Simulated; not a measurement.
# Which band structure is which?

SiSe₂ and SnSe₂ in single layers of one structure, both from a PBE calculation by the program. They differ in one element alone, Si and Sn, which stand in one column of the periodic table. Each panel has its zero at its own valence-band top.

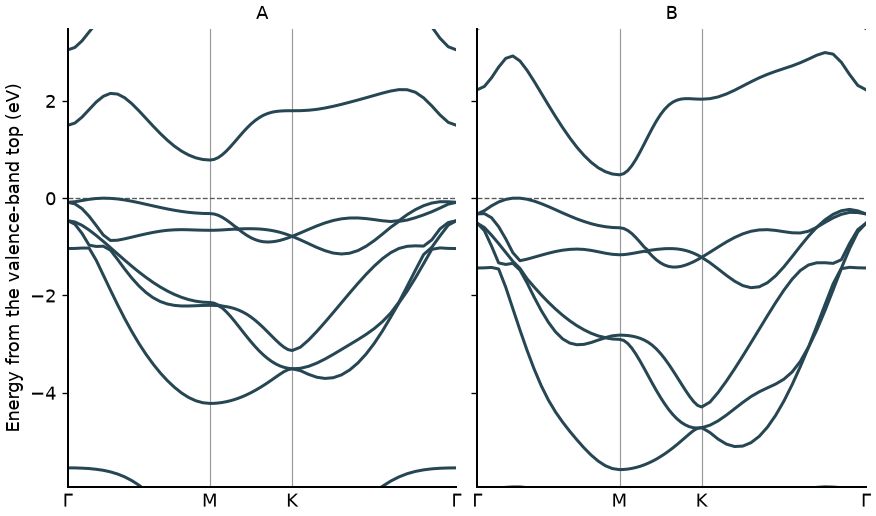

**Which panel shows which compound? The gap rises down the column in these runs.**

A is SnSe₂ and B is SiSe₂.

```
compound  a (Å)  gap on the path (eV)      kind                                     valence top  conduction bottom
   SiSe₂   3.51                  0.48  indirect  between Γ and M (about 25 % of the way from Γ)                  M
   SnSe₂   3.87                  0.78  indirect  between Γ and M (about 25 % of the way from Γ)                  M
```

Both gaps are indirect on this path. Spin–orbit coupling is left out, which matters most for the heaviest of them.

What the underlying runs cost (SCF and bands, PBE, 3 atoms, cutoff 420 eV), on shared hosts:

| formula | k-mesh | hardware | wall time |
| --- | --- | --- | --- |
| SiSe2 | 9×9×1 | 4 threads of Arm Neoverse V2 | 1.9 s |
| SnSe2 | 8×8×1 | 4 threads of AMD EPYC 7R43 (Zen 3) | 3.6 s |
